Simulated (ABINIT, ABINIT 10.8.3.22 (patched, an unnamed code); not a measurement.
# How the form of the self-energy moves the gap of CsH (Pm-3m)

Wanted: the gap of CsH (Pm-3m) under several approximations, with cost.

Main program and level: ABINIT 10.8.3.22 (patched build); LDA and many-body steps on it, plane waves.

**1. Set-up**

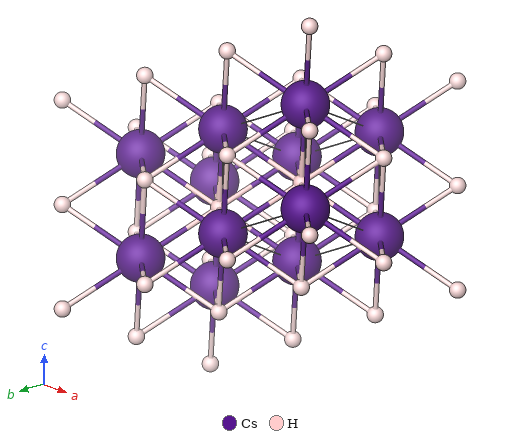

The starting structure, seen from a free direction (caesium purple, hydrogen pink). 1×2×1 cells are drawn. Some periodic images of atoms are drawn too.

The cell and positions are those that the Materials Project relaxed with its own functionals (PBE, PBE+U or r2SCAN), kept fixed. Spin-orbit coupling is left out unless a step names it.

**2. Empty states on the mesh, 4×4×4 mesh, 103 bands**

This step: ABINIT 10.8.3.22 (patched build); DFT, LDA, plane waves, norm-conserving pseudopotentials.

The sums over transitions need many empty states on a uniform mesh; this step solves for them.

Input file run.abi:

```
acell 3*1.0 Angstrom
rprim 
  3.818408540000 0.000000000000 0.000000000000
  0.000000000000 3.818408540000 0.000000000000
  0.000000000000 0.000000000000 3.818408540000
ntypat 2
znucl 55 1
natom 2
typat 1 2
xred 
  0.000000000000 0.000000000000 0.000000000000
  0.500000000000 0.500000000000 0.500000000000
pp_dirpath "pseudos"
pseudos "Cs.upf, H.upf"
ecut 31
ngkpt 4 4 4
nshiftk 1
shiftk 0 0 0
kptopt 1
chksymbreak 0
iscf -2
irdden 1
istwfk *1
nband 103
nbdbuf 8
tolwfr 1e-09
nstep 60
prtvol 0
indata_prefix "in"
outdata_prefix "out"
tmpdata_prefix "tmp"
```

Started as:

```console
$ abinit run.abi > log
```

Numbers of over 12 decimals in the logs are rounded to 6 here.

The log of the run:

```text
.Version 10.8.3.22 of ABINIT. v10.8.2 released Aug 2026.

 Symmetries : space group Pm -3 m (#221); Bravais cP (primitive cubic)
[... echo of the input left out ...]
== DATASET  1 ==================================================================
-   mpi_nproc: 1, omp_nthreads: -1 (-1 if OMP is not activated)

--- !DatasetInfo
iteration_state: {dtset: 1, }
dimensions: {natom: 2, nkpt: 10, mband: 103, nsppol: 1, nspinor: 1, nspden: 1, mpw: 3136, }
cutoff_energies: {ecut:  31.0, pawecutdg:  -1.0, }
[...]
2.15821    2.15821    2.17911    2.17911    2.17911    2.19647    2.19647    2.19647
   2.70776    2.70776    2.77754    2.77754    2.77754    2.83326    2.85043    2.85043
   2.85043    2.85340    2.85340    2.85340    2.89946    3.04283    3.04295
 prteigrs : prtvol=0 or 1, do not print more k-points.

== END DATASET(S) ==============================================================
================================================================================

 -outvars: echo values of variables after computation  --------
            nband         103
             nkpt          10
          spgroup         221
 [... the other variables as echoed above ...]

 Calculation completed.
```

Wall time 72 s (1 MPI rank of Arm Neoverse V1, shared host); peak memory 0.11 GiB.

Numbers from this step:

```
gap                                                           : 2.297 eV
k of the valence top                                          : 0.5, 0.5, 0.5
k of the conduction bottom                                    : 0.5, 0, 0
least direct gap                                              : 2.488 eV
k points computed                                             : 10
lowest point of the top converged band, above the valence top : 66.6088 eV
```

On this mesh the gap is 2.297 eV.

The density comes from a self-consistent run that is not shown.

**3. Screening, 4×4×4 mesh, 41 bands, screening to 114.3 eV**

The RPA dielectric matrix is built and inverted for each q.

This step: RPA screening on LDA, plane waves, norm-conserving pseudopotentials.

run.abi, as its differences from that of step 2:

```diff
@@ -20,10 +20,11 @@
 chksymbreak 0
-iscf -2
-irdden 1
 istwfk *1
-nband 103
-nbdbuf 8
-tolwfr 1e-09
-nstep 60
-prtvol 0
+occopt 1
+irdwfk 1
+optdriver 3
+nband 41
+ecuteps 4.2
+inclvkb 2
+awtr 1
+symchi 1
 indata_prefix "in"
```

Started as:

```console
$ abinit run.abi > log
```

The log of the run:

```text
.Version 10.8.3.22 of ABINIT. v10.8.2 released Aug 2026.

 Symmetries : space group Pm -3 m (#221); Bravais cP (primitive cubic)
[... echo of the input left out ...]
== DATASET  1 ==================================================================
-   mpi_nproc: 1, omp_nthreads: -1 (-1 if OMP is not activated)

--- !DatasetInfo
iteration_state: {dtset: 1, }
dimensions: {natom: 2, nkpt: 10, mband: 41, nsppol: 1, nspinor: 1, nspden: 1, mpw: 3136, }
cutoff_energies: {ecut:  31.0, pawecutdg:  -1.0, }
electrons: {nelect:   1.00000000E+01, charge:   0.00000000E+00, occopt:   1.00000000E+00, tsmear:   1.00000000E-02, }

 SCREENING: Calculation of the susceptibility and dielectric matrices

 Based on a program developped by R.W. Godby, V. Olevano, G. Onida, and L. Reining.
 Incorporated in ABINIT by V. Olevano, G.-M. Rignanese, and M. Torrent.
.Using double precision arithmetic ; gwpc =  8

[... cell and pseudopotentials left out ...]
--------------------------------------------------------------------------------

 ==== K-mesh for the wavefunctions ====
 Number of points in the irreducible wedge :    10
[... list of points left out ...]
 Together with 48 symmetry operations and time-reversal symmetry
 yields    64 points in the full Brillouin Zone.

 ==== Q-mesh for the screening function ====
 Number of points in the irreducible wedge :    10
[... list of points left out ...]
 Together with 48 symmetry operations and time-reversal symmetry
 yields    64 points in the full Brillouin Zone.

 setmesh: FFT mesh size selected  =    25x   25x   25
          total number of points  =        15625

 vcoul_init : cutoff-mode = AUXILIARY_FUNCTION
 q-points for optical limit:   1
     1)      0.000010    0.000020    0.000030

- screening: taking advantage of time-reversal symmetry
- Maximum band index for partially occupied states nbvw = 5
- Remaining bands to be divided among processors   nbcw = 36
- Number of bands treated by each node ~36

 Number of electrons calculated from density =   10.0000; Expected =   10.0000
 average of density, n =  0.026617
 r_s =    2.0777
 omega_plasma =   15.7374 [eV]

 calculating chi0 at frequencies [eV] :
  1    0.000000E+00    0.000000E+00
  2    0.000000E+00    1.573743E+01

--------------------------------------------------------------------------------
  q-point number  1        q = ( 0.000000, 0.000000, 0.000000) [r.l.u.]
--------------------------------------------------------------------------------
[... chi0 elements left out ...]
 For q-point:  0.000010 0.000020 0.000030
  dielectric constant =   3.8327
  dielectric constant without local fields =   4.3566

  Average fulfillment of the sum rule on Im[epsilon] for q-point    1 :     68.06  [%]
[... wings left out ...]
  q-point number  2        q = ( 0.250000, 0.000000, 0.000000) [r.l.u.]
--------------------------------------------------------------------------------
[... chi0 elements left out ...]
  Average fulfillment of the sum rule on Im[epsilon] for q-point    2 :     94.16  [%]

 [... 8 further q-points ...]
```

Wall time 15 s (1 MPI rank); peak memory 0.19 GiB.

This step gave:

| Property | Result |
| --- | --- |
| ε∞ with local fields, on this mesh, along the program's q direction | 3.833 |
| the same without local fields | 4.357 |
| plasma frequency | 15.74 eV |
| plane waves in the screening matrix | 171 |

Local fields lower ε∞ by 12 %. On a Γ-centred mesh this coarse the value itself is usually too large, while a short band sum pulls it down.

**4. G0W0, Godby-Needs plasmon pole**

The self-energy is evaluated for the states that the input lists, and the levels follow from it, in one-shot runs by the linearised quasiparticle equation.

This step: G0W0 on LDA, plane waves, norm-conserving pseudopotentials.

run.abi, as its differences from that of step 3:

```diff
@@ -23,8 +23,19 @@
 irdwfk 1
-optdriver 3
+optdriver 4
 nband 41
+gwcalctyp 0
+ecutsigx 31
+symsigma 1
+nkptgw 3
+kptgw 
+  0.5000000000 0.5000000000 0.5000000000
+  0.5000000000 0.0000000000 0.0000000000
+  0.0000000000 0.0000000000 0.0000000000
+bdgw 
+  2 8
+  3 7
+  2 7
 ecuteps 4.2
-inclvkb 2
-awtr 1
-symchi 1
+irdscr 1
+ppmodel 1
 indata_prefix "in"
```

Started as:

```console
$ abinit run.abi > log
```

The log of the run:

```text
.Version 10.8.3.22 of ABINIT. v10.8.2 released Aug 2026.

 Symmetries : space group Pm -3 m (#221); Bravais cP (primitive cubic)
[... echo of the input left out ...]
== DATASET  1 ==================================================================
-   mpi_nproc: 1, omp_nthreads: -1 (-1 if OMP is not activated)

--- !DatasetInfo
iteration_state: {dtset: 1, }
dimensions: {natom: 2, nkpt: 10, mband: 41, nsppol: 1, nspinor: 1, nspden: 1, mpw: 3136, }
cutoff_energies: {ecut:  31.0, pawecutdg:  -1.0, }
electrons: {nelect:   1.00000000E+01, charge:   0.00000000E+00, occopt:   1.00000000E+00, tsmear:   1.00000000E-02, }

 SIGMA: Calculation of the GW corrections

 Based on a program developped by R.W. Godby, V. Olevano, G. Onida, and L. Reining.
 Incorporated in ABINIT by V. Olevano, G.-M. Rignanese, and M. Torrent.
.Using double precision arithmetic ; gwpc =  8

[... cell and pseudopotentials left out ...]
--------------------------------------------------------------------------------

 ==== K-mesh for the wavefunctions ====
 Number of points in the irreducible wedge :    10
[... list of points left out ...]
 Together with 48 symmetry operations and time-reversal symmetry
 yields    64 points in the full Brillouin Zone.

 ==== Q-mesh for screening function ====
 Number of points in the irreducible wedge :    10
[... list of points left out ...]
 Together with 48 symmetry operations and time-reversal symmetry
 yields    64 points in the full Brillouin Zone.

 vcoul_init : cutoff-mode = AUXILIARY_FUNCTION
 q-points for optical limit:   1
     1)      0.000010    0.000020    0.000030
 setmesh: FFT mesh size selected  =    40x   40x   40
          total number of points  =        64000

 Number of electrons calculated from density =   10.0000; Expected =   10.0000
 average of density, n =  0.026617
 r_s =    2.0777
 omega_plasma =   15.7374 [eV]

 === KS Band Gaps ===
  >>>> For spin  1
   Minimum direct gap =   2.4881 [eV], located at k-point      :   0.5000  0.5000  0.5000
   Fundamental gap    =   2.2974 [eV], Top of valence bands at :   0.5000  0.5000  0.5000
                                       Bottom of conduction at :   0.5000  0.0000  0.0000
 SIGMA fundamental parameters:
 PLASMON POLE MODEL  1
 number of plane-waves for SigmaX                 3071
 number of plane-waves for SigmaC and W            171
 number of plane-waves for wavefunctions          3071
 number of bands                                    41
 number of independent spin polarizations            1
 number of spinorial components                      1
 number of k-points in IBZ                          10
 number of q-points in IBZ                          10
 number of symmetry operations                      48
 number of k-points in BZ                           64
 number of q-points in BZ                           64
 number of frequencies for dSigma/dE                 9
 frequency step for dSigma/dE [eV]                0.25
 number of omega for Sigma on real axis              0
 max omega for Sigma on real axis  [eV]           0.00
 zcut for avoiding poles [eV]                     0.10

 EPSILON^-1 parameters (SCR file):
 dimension of the eps^-1 matrix on file            171
 dimension of the eps^-1 matrix used               171
 number of plane-waves for wavefunctions          3071
 number of bands                                    41
 number of q-points in IBZ                          10
 number of frequencies                               2
 number of real frequencies                          1
 number of imag frequencies                          1

 matrix elements of self-energy operator (all in [eV])

 Perturbative Calculation

--- !SelfEnergy_ee
iteration_state: {dtset: 1, }
kpoint     : [   0.500,    0.500,    0.500, ]
spin       : 1
KS_gap     :    2.488
QP_gap     :    4.402
Delta_QP_KS:    1.913
data: !SigmaeeData |
     Band     E0 <VxcDFT>   SigX SigC(E0)      Z dSigC/dE  Sig(E)    E-E0       E
        2  -6.265 -12.525 -17.202   2.925   0.773  -0.293 -13.880  -1.355  -7.620
        3  -6.265 -12.525 -17.202   2.925   0.773  -0.293 -13.880  -1.355  -7.620
        4  -6.265 -12.525 -17.202   2.925   0.773  -0.293 -13.880  -1.355  -7.620
        5   2.652  -9.762 -12.821   1.793   0.772  -0.295 -10.740  -0.977   1.675
        6   5.141  -7.818  -3.689  -2.994   0.825  -0.213  -6.882   0.936   6.077
        7   5.141  -7.818  -3.689  -2.994   0.825  -0.213  -6.882   0.936   6.077
[...]
--- !SelfEnergy_ee
iteration_state: {dtset: 1, }
kpoint     : [   0.500,    0.000,    0.000, ]
spin       : 1
KS_gap     :    2.559
QP_gap     :    4.563
Delta_QP_KS:    2.004
data: !SigmaeeData |
     Band     E0 <VxcDFT>   SigX SigC(E0)      Z dSigC/dE  Sig(E)    E-E0       E
[...]
--- !SelfEnergy_ee
iteration_state: {dtset: 1, }
kpoint     : [   0.000,    0.000,    0.000, ]
spin       : 1
KS_gap     :    5.220
QP_gap     :    7.454
Delta_QP_KS:    2.234
data: !SigmaeeData |
     Band     E0 <VxcDFT>   SigX SigC(E0)      Z dSigC/dE  Sig(E)    E-E0       E
[...]
5   0.539  -8.712 -12.293   2.192   0.765  -0.306  -9.775  -1.063  -0.524
        6   5.759  -8.498  -3.789  -3.280   0.820  -0.220  -7.327   1.171   6.930
        7   5.759  -8.498  -3.789  -3.280   0.820  -0.220  -7.327   1.171   6.930

== END DATASET(S) ==============================================================
================================================================================

 -outvars: echo values of variables after computation  --------
           etotal      0.0000000000E+00
            nband          41
             nkpt          10
          spgroup         221
 [... the other variables as echoed above ...]

 Calculation completed.
```

It took 16 s on 1 MPI rank; peak memory 0.21 GiB.

This step gave:

```
G0W0 gap on the points computed              : 4.261 eV
starting gap on the mesh                     : 2.297 eV
k of the valence top                         : 0.5, 0.5, 0.5
k of the conduction bottom                   : 0.5, 0, 0
Z at the valence top                         : 0.772
Z at the conduction bottom                   : 0.827
least direct G0W0 gap on the computed points : 4.402 eV
```

The gap on the mesh goes from 2.30 eV to 4.26 eV, a correction of +1.96 eV.

**5. G0W0, von der Linden-Horsch plasmon pole**

run.abi, as its differences from that of step 4:

```diff
@@ -39,3 +39,3 @@
 irdscr 1
-ppmodel 1
+ppmodel 3
 indata_prefix "in"
```

Started as:

```console
$ abinit run.abi > log
```

The log of the run:

```text
.Version 10.8.3.22 of ABINIT. v10.8.2 released Aug 2026.

 Symmetries : space group Pm -3 m (#221); Bravais cP (primitive cubic)
[... echo of the input left out ...]
== DATASET  1 ==================================================================
-   mpi_nproc: 1, omp_nthreads: -1 (-1 if OMP is not activated)

--- !DatasetInfo
iteration_state: {dtset: 1, }
dimensions: {natom: 2, nkpt: 10, mband: 41, nsppol: 1, nspinor: 1, nspden: 1, mpw: 3136, }
cutoff_energies: {ecut:  31.0, pawecutdg:  -1.0, }
electrons: {nelect:   1.00000000E+01, charge:   0.00000000E+00, occopt:   1.00000000E+00, tsmear:   1.00000000E-02, }

 SIGMA: Calculation of the GW corrections

 Based on a program developped by R.W. Godby, V. Olevano, G. Onida, and L. Reining.
 Incorporated in ABINIT by V. Olevano, G.-M. Rignanese, and M. Torrent.
.Using double precision arithmetic ; gwpc =  8

[... cell and pseudopotentials left out ...]
--------------------------------------------------------------------------------

 ==== K-mesh for the wavefunctions ====
 Number of points in the irreducible wedge :    10
[... list of points left out ...]
 Together with 48 symmetry operations and time-reversal symmetry
 yields    64 points in the full Brillouin Zone.

 ==== Q-mesh for screening function ====
 Number of points in the irreducible wedge :    10
[... list of points left out ...]
 Together with 48 symmetry operations and time-reversal symmetry
 yields    64 points in the full Brillouin Zone.

 vcoul_init : cutoff-mode = AUXILIARY_FUNCTION
 q-points for optical limit:   1
     1)      0.000010    0.000020    0.000030
 setmesh: FFT mesh size selected  =    40x   40x   40
          total number of points  =        64000

 Number of electrons calculated from density =   10.0000; Expected =   10.0000
[...]
number of plane-waves for wavefunctions          3071
 number of bands                                    41
 number of q-points in IBZ                          10
 number of frequencies                               2
 number of real frequencies                          1
 number of imag frequencies                          1

 matrix elements of self-energy operator (all in [eV])

 Perturbative Calculation

--- !SelfEnergy_ee
iteration_state: {dtset: 1, }
kpoint     : [   0.500,    0.500,    0.500, ]
spin       : 1
KS_gap     :    2.488
QP_gap     :    4.483
Delta_QP_KS:    1.995
data: !SigmaeeData |
     Band     E0 <VxcDFT>   SigX SigC(E0)      Z dSigC/dE  Sig(E)    E-E0       E
        2  -6.265 -12.525 -17.202   2.617   0.834  -0.199 -14.243  -1.718  -7.983
        3  -6.265 -12.525 -17.202   2.617   0.834  -0.199 -14.243  -1.718  -7.983
        4  -6.265 -12.525 -17.202   2.617   0.834  -0.199 -14.243  -1.718  -7.983
[...]
--- !SelfEnergy_ee
iteration_state: {dtset: 1, }
kpoint     : [   0.500,    0.000,    0.000, ]
spin       : 1
KS_gap     :    2.559
QP_gap     :    4.639
Delta_QP_KS:    2.080
data: !SigmaeeData |
     Band     E0 <VxcDFT>   SigX SigC(E0)      Z dSigC/dE  Sig(E)    E-E0       E
[...]
--- !SelfEnergy_ee
iteration_state: {dtset: 1, }
kpoint     : [   0.000,    0.000,    0.000, ]
spin       : 1
KS_gap     :    5.220
QP_gap     :    7.678
Delta_QP_KS:    2.458
data: !SigmaeeData |
     Band     E0 <VxcDFT>   SigX SigC(E0)      Z dSigC/dE  Sig(E)    E-E0       E
[...]
6   5.759  -8.498  -3.789  -3.484   0.860  -0.162  -7.445   1.053   6.812
        7   5.759  -8.498  -3.789  -3.484   0.860  -0.162  -7.445   1.053   6.812

== END DATASET(S) ==============================================================
================================================================================

 -outvars: echo values of variables after computation  --------
           etotal      0.0000000000E+00
            nband          41
             nkpt          10
          spgroup         221
 [... the other variables as echoed above ...]

 Calculation completed.
```

Wall time 7.1 s (1 MPI rank); peak memory 0.21 GiB.

Numbers from this step:

| Item | Value |
| --- | --- |
| G0W0 gap on the points computed | 4.343 eV |
| starting gap on the mesh | 2.297 eV |
| k of the valence top | 0.5, 0.5, 0.5 |
| k of the conduction bottom | 0.5, 0, 0 |
| Z at the valence top | 0.815 |
| Z at the conduction bottom | 0.864 |
| least direct G0W0 gap on the computed points | 4.483 eV |

Against G0W0 in ABINIT (4×4×4 mesh, 41 bands, screening to 114.3 eV, Godby-Needs plasmon pole), the gap moves by +0.082 eV.

**6. G0W0, Engel-Farid plasmon pole**

run.abi, as its differences from that of step 5:

```diff
@@ -39,3 +39,3 @@
 irdscr 1
-ppmodel 3
+ppmodel 4
 indata_prefix "in"
```

Started as:

```console
$ abinit run.abi > log
```

The log of the run:

```text
.Version 10.8.3.22 of ABINIT. v10.8.2 released Aug 2026.

 Symmetries : space group Pm -3 m (#221); Bravais cP (primitive cubic)
[... echo of the input left out ...]
== DATASET  1 ==================================================================
-   mpi_nproc: 1, omp_nthreads: -1 (-1 if OMP is not activated)

--- !DatasetInfo
iteration_state: {dtset: 1, }
dimensions: {natom: 2, nkpt: 10, mband: 41, nsppol: 1, nspinor: 1, nspden: 1, mpw: 3136, }
cutoff_energies: {ecut:  31.0, pawecutdg:  -1.0, }
[...]
Band     E0 <VxcDFT>   SigX SigC(E0)      Z dSigC/dE  Sig(E)    E-E0       E
[...]
6   5.759  -8.498  -3.789  -3.358   0.826  -0.210  -7.382   1.116   6.875
        7   5.759  -8.498  -3.789  -3.358   0.826  -0.210  -7.382   1.116   6.875

== END DATASET(S) ==============================================================
================================================================================

 -outvars: echo values of variables after computation  --------
           etotal      0.0000000000E+00
            nband          41
             nkpt          10
          spgroup         221
 [... the other variables as echoed above ...]

 Calculation completed.
```

It took 7 s on 1 MPI rank; peak memory 0.21 GiB.

This step gave:

```
G0W0 gap on the points computed              : 4.195 eV
starting gap on the mesh                     : 2.297 eV
k of the valence top                         : 0.5, 0.5, 0.5
k of the conduction bottom                   : 0.5, 0, 0
least direct G0W0 gap on the computed points : 4.349 eV
```

Against G0W0 in ABINIT (4×4×4 mesh, 41 bands, screening to 114.3 eV, Godby-Needs plasmon pole), the gap moves by −0.066 eV.

(Continued in part 2 of 2.)

[Paths, hosts, dates, memory and timing lines, banners, echoed tables and standing remarks are left out of the program output.]

[Logs are printed without paths, hosts, clocks, repeated set-up lines and the standing remarks that a program may print on its own settings, such as how far it seeks lower states.]

[Runs of the session that timed out or met a known fault of the program may be left out.]

[Hosts, paths, dates, database ids (printed as entryN), source tags and the programs' standing remarks are cut or masked in the printed files.]

[G0W0 gaps are taken among the corrected bands and points alone; a level outside them can change the order at an edge.]

[Where the unnamed code stands beside ABINIT at settings called matched, ABINIT's density can come from a denser mesh and the files from another edition; pairs whose starting gaps differed by over 0.03 eV were left out, so agreement reads better than it is.]
